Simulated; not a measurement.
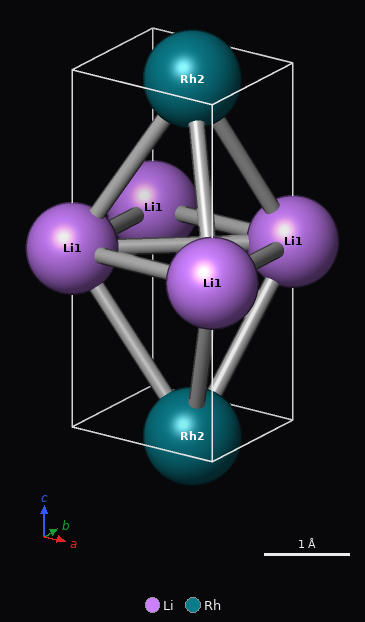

Figure 1. The structure (ball-and-stick view of the cell of the calculation, seen slightly off an axis; atoms are numbered from 1 in the order of the input). An atom can appear more than once, as a periodic image.

**Single-point calculation, with input and output: LiRh**

LiRh (P-6m2, 2 atoms in the cell), computed with DFT, PBEsol, PAW with the program's default frozen-core files, scalar-relativistic, spin-polarised.

The structure derives from a Materials Project entry. It belongs to a series of runs on one base structure; here: free moments from the typed start, PAW files. Figures and captions count atoms from 1; the log counts them from 0 in places.

## Input
```yaml
crystal:
  lattice:
    - [2.6523004602, 0.0, 0.0]
    - [-1.3261502301, 2.296959577, 0.0]
    - [0.0, 0.0, 4.32660441]
  atoms:
    - { symbol: Li, position: [0.0, 0.0, 0.5] }
    - { symbol: Rh, position: [0.6666666667, 0.3333333333, 0.0], spin: 1.0 }
magnetization:
  spin_polarized: true
kpoints:
  mp_grid: { grid: [12, 12, 7] }
scf:
  occupations: { method: fermi_dirac, width: 0.05 }
  lower_state_search: "off"
hamiltonian:
  xc: pbesol
  pseudopotentials: { kind: paw }
output:
  forces: true
  stress: true
  eigenvalues: true
  write_density: true
  write_potential: true
  elf: true
  volumetric_format: npy
```

Machine: 2 threads of Arm Neoverse V2, 24 GiB of memory available, shared host.

Launched with:
```bash
dft run input.yaml --threads 2 --pin off --max-ram 5120MiB --backend cpu --events-out ev --progress --plain --runs-dir out
```

## Log
```
Engine: dft, aarch64-unknown-linux-gnu
Pseudopotentials: kind: paw
Pseudopotential: Li, paw, valence charge 3, recommended cutoff 420 eV (normal), Li.paw
Pseudopotential: Rh, paw, valence charge 17, recommended cutoff 420 eV (normal), Rh.paw
Functional definition: PBEsol
  exchange = pbesol_x
  correlation = pbesol_c
Crystal: 2 atoms, lattice volume = 26.359 Å³
Basis set: ecut = 420 eV, 537 PW (Γ), exchange–correlation on 36×36×60 points (8 copies of the dense FFT grid, shifted against one another)
Bands: 15, of which v1, the nominal top of the filled ones, is band 10 counted from 1 (9 counted from 0)
Symmetry: 12 space group operations
Space group: P-6m2 (ITA 187), of the structure as read, at distance tolerance 3.0e-5 Å
Magnetic group: BNS 187.209 (UNI 1439), of the structure as read, at distance tolerance 3.0e-5 Å
k-points: 76 of 1008 (time reversal used)
Non-local potential: Li, projectors of the file, l = 0: 3, l = 1: 2, l = 2: 1
Non-local potential: Rh, projectors of the file, l = 0: 3, l = 1: 2, l = 2: 2, l = 3: 1
PAW form: soft (Blöchl's): semilocal exchange-correlation on the pseudo side does not see the compensation charge
PAW frozen core: Rh, regenerated for the run's functional, and the local potential with it (the file was generated under x = pbe(κ = 0.804, μ = 0.2195149727645171), c = pbe(β = 0.06672455060314922))
PAW one-centre angular grid: Li, 110 points (default); XC on 64 Gauss nodes
PAW one-centre angular grid: Rh, 590 points (default); XC on 64 Gauss nodes
Initial density: superposition of atomic densities (chi_scale 0.1, normalization cell, long waves kept (reshape's long-wave potential 0.00 eV rms))
Starting moments: Σ|m| = 1 μB on 1 of 2 sites
Initial wavefunctions: pseudopotential atomic-orbital guess
Functional: x = pbesol(κ = 0.804, μ = 0.12345679012345678), c = pbesol(β = 0.046)
SCF iter   1: F=—  HF=-6543.691058 eV  |F-HF|=—  |Δ(HF+E_count)|=         —  Δρ=9.96e-2 (↑9.96e-2 ↓5.97e-2)  dr2=1.08e1  dr2_m=1.68e-1  M=0.598 μB ∫|m|=0.601 μB  β_m=0.30  ethr=3.10e-3  ⟨swp⟩=5.2  Hψ=10646  notcnv=0
preconditioner: auto → none  [metal: Δε(μ)=0.011 eV  Ē_g=9.119 eV  σ=0.050 eV  W_gap=0.05  n_scr=2 (ndim 8)  ℏωp=22.9 eV  f_vac=0.000  D(μ)=1.99/eV (n_scr^D=22)  sad-step TF]
SCF iter   2: F=—  HF=-6542.298872 eV  |F-HF|=—  |Δ(HF+E_count)|=    1.39e0  Δρ=5.24e-2 (↑5.24e-2 ↓2.38e-2)  dr2=1.74e0  dr2_m=1.57e-1  M=0.368 μB ∫|m|=0.429 μB  β_m=0.30  ethr=3.10e-3  ⟨swp⟩=2.4  Hψ=5090  notcnv=0  defer=59
SCF iter   3: F=—  HF=-6541.992902 eV  |F-HF|=—  |Δ(HF+E_count)|=   3.06e-1  Δρ=2.60e-2 (↑2.42e-2 ↓2.60e-2)  dr2=1.04e-1  dr2_m=1.18e-1  M=0.257 μB ∫|m|=0.346 μB  β_m=0.30  ethr=3.10e-3  ⟨swp⟩=2.3  Hψ=3847  notcnv=0  defer=61
SCF iter   4: F=—  HF=-6542.014218 eV  |F-HF|=—  |Δ(HF+E_count)|=   2.13e-2  Δρ=2.06e-2 (↑1.05e-2 ↓2.06e-2)  dr2=8.71e-2  dr2_m=5.52e-2  M=0.271 μB ∫|m|=0.343 μB  β_m=0.30  ethr=5.18e-4  ⟨swp⟩=2.9  Hψ=5377  notcnv=0  defer=68
SCF iter   5: F=—  HF=-6542.004093 eV  |F-HF|=—  |Δ(HF+E_count)|=   1.01e-2  Δρ=1.40e-2 (↑1.21e-2 ↓1.40e-2)  dr2=4.61e-3  dr2_m=4.06e-2  M=0.225 μB ∫|m|=0.296 μB  β_m=0.30  ethr=4.36e-4  ⟨swp⟩=2.0  Hψ=3290  notcnv=0  defer=70
SCF iter   6: F=—  HF=-6542.010651 eV  |F-HF|=—  |Δ(HF+E_count)|=   6.56e-3  Δρ=1.10e-2 (↑1.01e-2 ↓1.10e-2)  dr2=1.58e-3  dr2_m=2.67e-2  M=0.200 μB ∫|m|=0.266 μB  β_m=0.30  ethr=2.31e-5  ⟨swp⟩=1.1  Hψ=2329  notcnv=0  defer=70
SCF iter   7: F=—  HF=-6542.014169 eV  |F-HF|=—  |Δ(HF+E_count)|=   3.52e-3  Δρ=8.79e-3 (↑8.70e-3 ↓8.79e-3)  dr2=1.09e-5  dr2_m=1.85e-2  M=0.176 μB ∫|m|=0.238 μB  β_m=0.30  ethr=7.91e-6  ⟨swp⟩=1.7  Hψ=2505  notcnv=0  defer=70
Mixer restart at iter 7: flushing history
spin-set hold released at iteration 7 (site moments contracting): the magnetisation degrees of freedom join the quasi-Newton model from the next iteration; the mixer history was flushed
SCF iter   8: F=—  HF=-6542.016839 eV  |F-HF|=—  |Δ(HF+E_count)|=   2.67e-3  Δρ=7.38e-3 (↑7.32e-3 ↓7.38e-3)  dr2=8.80e-6  dr2_m=1.30e-2  M=0.156 μB ∫|m|=0.213 μB  β_m=0.44  ethr=5.45e-8  ⟨swp⟩=2.0  Hψ=3675  notcnv=0  defer=70
SCF iter   9: F=—  HF=-6542.023100 eV  |F-HF|=—  |Δ(HF+E_count)|=   6.26e-3  Δρ=3.49e-3 (↑3.36e-3 ↓3.49e-3)  dr2=3.11e-5  dr2_m=2.83e-3  M=0.083 μB ∫|m|=0.118 μB  β_m=0.82  ethr=4.40e-8  ⟨swp⟩=3.0  Hψ=4531  notcnv=0  defer=70
SCF iter  10: F=—  HF=-6542.026168 eV  |F-HF|=—  |Δ(HF+E_count)|=   3.07e-3  Δρ=1.53e-3 (↑1.53e-3 ↓1.10e-3)  dr2=2.83e-3  dr2_m=3.14e-5  M=0.010 μB ∫|m|=0.015 μB  β_m=0.63  ethr=4.40e-8  ⟨swp⟩=3.1  Hψ=5592  notcnv=0  defer=70
SCF iter  11: F=—  HF=-6542.025784 eV  |F-HF|=—  |Δ(HF+E_count)|=   3.84e-4  Δρ=1.10e-3 (↑8.09e-4 ↓1.10e-3)  dr2=1.07e-3  dr2_m=5.87e-5  M=0.012 μB ∫|m|=0.017 μB  β_m=0.49  ethr=4.40e-8  ⟨swp⟩=3.0  Hψ=5139  notcnv=0  defer=68
SCF iter  12: F=—  HF=-6542.025658 eV  |F-HF|=—  |Δ(HF+E_count)|=   1.25e-4  Δρ=4.82e-4 (↑3.22e-4 ↓4.82e-4)  dr2=1.91e-4  dr2_m=1.27e-5  M=0.006 μB ∫|m|=0.009 μB  β_m=0.63  ethr=4.40e-8  ⟨swp⟩=2.2  Hψ=3954  notcnv=0  defer=67
SCF iter  13: F=—  HF=-6542.025637 eV  |F-HF|=—  |Δ(HF+E_count)|=   2.18e-5  Δρ=1.12e-4 (↑6.53e-5 ↓1.12e-4)  dr2=8.40e-6  dr2_m=7.50e-7  M=0.001 μB ∫|m|=0.002 μB  β_m=0.69  ethr=4.40e-8  ⟨swp⟩=2.0  Hψ=3680  notcnv=0  defer=67
SCF iter  14: F=—  HF=-6542.025628 eV  |F-HF|=—  |Δ(HF+E_count)|=   8.23e-6  Δρ=1.44e-5 (↑6.96e-6 ↓1.44e-5)  dr2=1.00e-7  dr2_m=1.57e-8  M=0.000 μB ∫|m|=0.000 μB  β_m=0.85  ethr=4.20e-8  ⟨swp⟩=1.6  Hψ=2572  notcnv=0  defer=67
iter 15 did not close the SCF: its close was put off for a magnetic moment that had not settled (scf_convergence_deferred on its scf_iter line)
SCF iter  15: F=-6542.025628 eV  HF=-6542.025628 eV  |F-HF|=5.28e-10  |Δ(HF+E_count)|=   2.13e-8  Δρ=1.73e-6 (↑1.12e-6 ↓1.73e-6)  dr2=1.97e-10  dr2_m=4.37e-10  M=0.000 μB ∫|m|=0.000 μB  β_m=0.92  ethr=5.00e-10  ⟨swp⟩=9.5  Hψ=12711  notcnv=0
SCF iter  16: F=-6542.025628 eV  HF=-6542.025628 eV  |F-HF|=9.09e-12  |Δ(HF+E_count)|=   1.24e-9  Δρ=1.52e-7 (↑1.46e-7 ↓1.52e-7)  dr2=1.93e-12  dr2_m=4.31e-12  M=0.000 μB ∫|m|=0.000 μB  ethr=1.00e-12  ⟨swp⟩=4.0  Hψ=10210  notcnv=0
WARN: the starting moments were not kept: the SCF closed with an absolute magnetisation of 3.3e-6 μB, where they sum to 1 μB in size (1 site). That is at most 0.1 of that sum. Measured as dr2_m measures the in/out step, that magnetisation stands 3.3e-12 eV from none, at or under the dr2_threshold of 1.0e-7 eV: it is no larger than a step whose dr2_m would equal this threshold. The system may hold no moment; this SCF shows only that its start led to no more than that. To try another start: raise the starting moments (crystal.atoms[].spin, magnetization.per_species, magnetization.initial_magnetization, or on a non-collinear deck that types none of these the spinor_matrix: blocks that start its atoms; where the total moment is fixed, keep their sum and leave initial_magnetization as it is; typed ones take the place of any that the run laid by itself, positive ones on a crystal's lanthanoids without a Hubbard term where scf.initial_density.shell_occupations: [] is typed) or, if the notice of its spin-set hold's release reads "site moments contracting" or "site moments show no strong build", lengthen the hold (scf.mixing.spin_hold: { on: { confirm: 4 } }). Each may lead to a state that holds a moment. A second SCF, from the converged charge density, with the starting moments and any scf.initial_density.shell_occupations laid on it anew, would have followed, and was not run: the deck does not ask for one (magnetization.retry_lost_moments is false, the default). To let it run, set magnetization.retry_lost_moments: true and run the deck again, where that key's refused combinations let it; where memory then withholds it, that run's warning says so.
SCF 1 converged in 16 iterations: F = -6542.025628 eV  dr2 = 1.93e-12
  greatest PAW one-centre occupation: 1.000 electrons in one spin orbital (limit 2), on the Li atom at site 0 (counted from 0), in its partial waves of l = 0
```

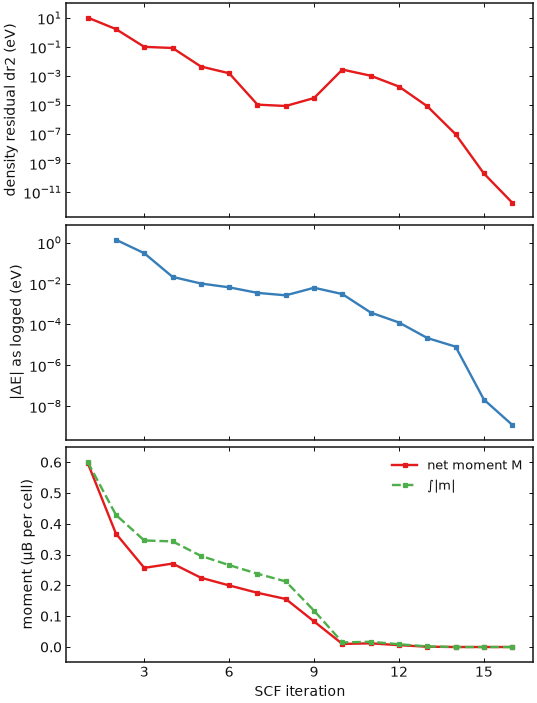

Figure 2. Convergence of the self-consistent field: density residual dr2, size of the energy change and magnetic moment against the SCF iteration. The residual falls unevenly and jumps up by a factor of two or more 2 times on the way down. The net moment goes from 0.6 to 0.0 μB per cell, and ∫|m| falls to zero.

```
SCF converged after 16 iterations
Magnetization: 0.0000 μB (10.0000 up, 10.0000 down)
Absolute magnetization: 0.0000 μB (∫|ρ↑−ρ↓|, with the PAW one-centre terms)
Spin contamination: 0.0000 ħ² per cell (⟨S²⟩ above its minimum at these occupations)
Per-site moments (μB) at R_I (Å): [(-6.460108485572379e-7, 1.0933021017810411), (1.991756387965484e-6, 1.0933021017810411)]
Free energy (F): -6542.025628 eV
Harris-Foulkes:  -6542.025628 eV  (|F-HF|=9.09e-12)
Internal energy: -6542.016815 eV  (E = F + TS)
E sigma→0 (E₀):  -6542.021222 eV
Entropy (-TS):   -0.008813 eV (-4.406 meV/atom)
Fermi energy:    12.337404 eV
--- Per-component energies (eV) ---
  E_band       = -297.022877
  E_kinetic    = 595.965391
  E_local      = -2553.784494  (includes V_loc(G=0)·N_el)
  E_nonlocal   = 324.930236
  E_hartree    = 955.859284
  E_xc         = -230.959994
  E_vxc        = -291.379436  (∫ρ·V_xc dr)
  E_paw        = -3544.135426  (= ΣΔE_a)
  E_vpaw       = -284.474005  (= ΣTr[D̂ρ^β])
  E_aug_tail   = 0.000887  (compensation charges beyond the density's cutoff)
  E_ewald      = -2090.168898
  E_core_change = 0.276200  (= ΣΔE_core)
  E_smearing   = -0.008813  (= −TS)
  E_closure    = 0.000000  (closes the sum)
  Σ components = -6542.025628   (vs F -6542.025628, Δ=0.00e0)
--- Forces (eV/Å), atoms counted from 1 ---
  atom   1  Li    -0.00000000     0.00000000     0.00000000
  atom   2  Rh     0.00000000    -0.00000000     0.00000000
  max |Σ_I F_I| component: 1.82e-17 eV/Å
--- Stress (GPa, compression-positive) ---
       -4.236533       0.000000       0.000000
       -0.000000      -4.236533       0.000000
        0.000000       0.000000      -0.732453
  P = ⅓ Tr σ = -3.0685 GPa (-30.685 kbar)
--- Band table (eV; the first three rows and the last of 152) ---
  k-point 0 ↑: bands = ["-65.6689", "-33.3691", "-33.3691", "-33.3006", "-32.2411", "6.2961", "8.7032", "10.1458", "10.1458", "12.5751", "12.5751", "13.0639", "19.9404", "29.6243", "30.7338"]
  k-point 1 ↑: bands = ["-65.6689", "-33.3691", "-33.3691", "-33.3044", "-32.2371", "6.3448", "8.7963", "10.1473", "10.1473", "12.5688", "12.5688", "12.6083", "20.6052", "29.5531", "30.7079"]
  k-point 2 ↑: bands = ["-65.6689", "-33.3691", "-33.3691", "-33.3127", "-32.2281", "6.4539", "9.1023", "10.1507", "10.1507", "11.6209", "12.5546", "12.5546", "22.1952", "29.1739", "30.2576"]
  k-point 75 ↓: bands = ["-65.5661", "-33.8243", "-33.8225", "-33.1960", "-32.1706", "9.5366", "9.7456", "9.8700", "9.9322", "11.6501", "16.0585", "18.1815", "19.8020", "21.1506", "21.3542"]
```

## File v_z.tsv
```
# z_ang	v_es[eV]	v_tot_up[eV]	v_tot_dn[eV]
# format = dft-planar-average/11
# xc	pbesol
# density_cutoff_ev	1680
# datasets	Li=:simpson_from_first_knot:soft	Rh=:simpson_from_first_knot:soft:shift=-741675
# lattice	2.652300460	0.000000000	0.000000000
# lattice	-1.326150230	2.296959577	0.000000000
# lattice	0.000000000	0.000000000	4.326604410
# sites	2
# site	3	-0.000000000	0.000000000	2.163302205
# site	45	1.326150230	0.765653192	0.000000000
0.000000	-1.450493e1	-3.161241e1	-3.161240e1
0.144220	-1.331278e1	-3.017691e1	-3.017691e1
0.288440	-9.944298e0	-2.609763e1	-2.609763e1
0.432660	-4.943607e0	-2.003070e1	-2.003069e1
0.576881	8.595238e-1	-1.293117e1	-1.293117e1
0.721101	6.354497e0	-6.087483e0	-6.087479e0
0.865321	1.044646e1	-7.370253e-1	-7.370217e-1
1.009541	1.266214e1	2.503216e0	2.503218e0
1.153761	1.347835e1	4.118305e0	4.118306e0
1.297981	1.356664e1	4.795160e0	4.795156e0
1.442201	1.303463e1	4.766748e0	4.766741e0
1.586422	1.169025e1	3.813799e0	3.813787e0
1.730642	9.899503e0	2.074500e0	2.074484e0
1.874862	8.164776e0	1.988150e-1	1.987948e-1
2.019082	6.859671e0	-1.268534e0	-1.268559e0
2.163302	6.368412e0	-1.824357e0	-1.824384e0
2.307522	6.859671e0	-1.268534e0	-1.268559e0
2.451742	8.164776e0	1.988150e-1	1.987948e-1
2.595963	9.899503e0	2.074500e0	2.074484e0
2.740183	1.169025e1	3.813799e0	3.813787e0
2.884403	1.303463e1	4.766748e0	4.766741e0
3.028623	1.356664e1	4.795160e0	4.795156e0
3.172843	1.347835e1	4.118305e0	4.118306e0
3.317063	1.266214e1	2.503216e0	2.503218e0
3.461284	1.044646e1	-7.370253e-1	-7.370217e-1
3.605504	6.354497e0	-6.087483e0	-6.087479e0
3.749724	8.595238e-1	-1.293117e1	-1.293117e1
3.893944	-4.943607e0	-2.003070e1	-2.003069e1
4.038164	-9.944298e0	-2.609763e1	-2.609763e1
4.182384	-1.331278e1	-3.017691e1	-3.017691e1
```

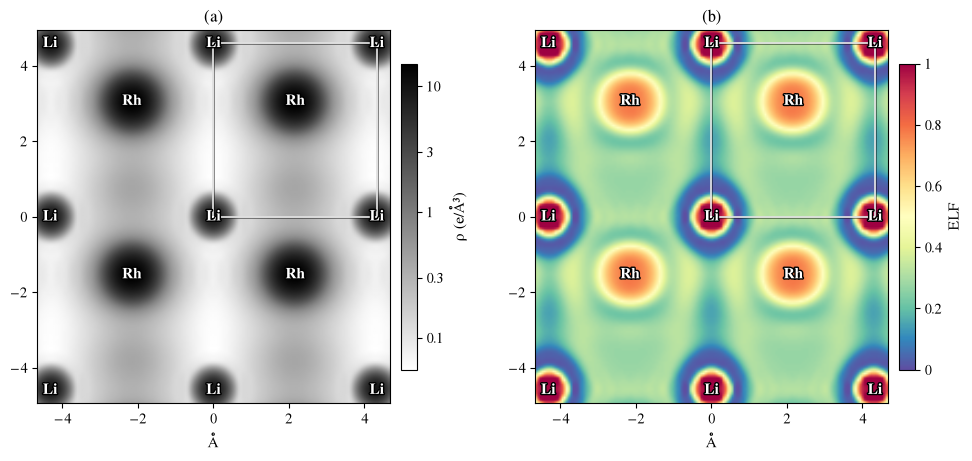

Figure 3. (a) valence charge density (pseudo); (b) electron localisation function on the (110) plane of the conventional cell. Atoms in the plane: Li and Rh. Li–Rh (2.65 Å): the density is about 0.24 e/Å³ at the midpoint; the ELF is about 0.30 at the midpoint (no shared electron pair). Away from the nuclei the density in this plane falls to 0.06 e/Å³ at its lowest. The strong features right at Li and Rh lie inside the PAW spheres (semicore, d or f shells) and say nothing about bonding. Core electrons are frozen (PAW), so the fields are smoothed inside the atomic spheres.

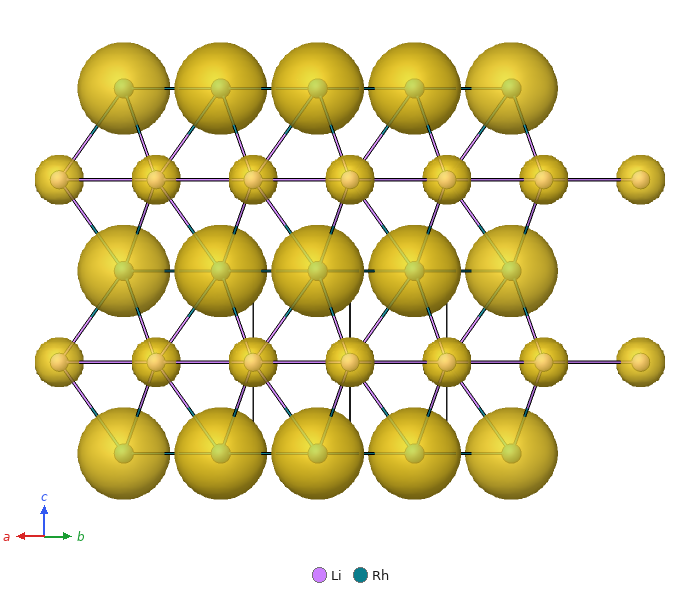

Figure 4. Isosurface of the valence charge density (pseudo) at 0.5 e/Å³ (yellow), seen along [110]. Sticks mark near contacts. The outline is the cell set on symmetry axes. At this value the density breaks into separate islands; it holds about 80 % of the electrons treated as valence (semicore included). It is pinched off along the Li–Rh (2.65 Å), Rh–Rh (2.65 Å) and Li–Li (2.65 Å) contacts. On the grid the lowest density along these lines, outside the cores, is 0.13 e/Å³ (Li–Rh, 2.65 Å), 0.39 e/Å³ (Rh–Rh, 2.65 Å) and 0.06 e/Å³ (Li–Li, 2.65 Å).

## Summary

```json
{"quantity": "outcome", "value": "converged"}
{"quantity": "space group (tolerance 0.01 Å)", "value": "P-6m2 (187)"}
{"quantity": "electrons treated", "value": "20"}
{"quantity": "free energy", "value": "−6542.0256 eV"}
{"quantity": "Fermi energy", "value": "12.337 eV"}
{"quantity": "net moment of the cell", "value": "0.00 μB"}
{"quantity": "integrated absolute moment", "value": "0.00 μB"}
{"quantity": "pressure", "value": "−3.07 GPa"}
{"quantity": "largest force (length of the vector)", "value": "under 0.001 eV/Å"}
{"quantity": "wall time", "value": "4.6 s (CPU time 8.9 s)"}
{"quantity": "peak memory", "value": "0.32 GiB"}
```

Warnings of the run: some starting moments were not kept.
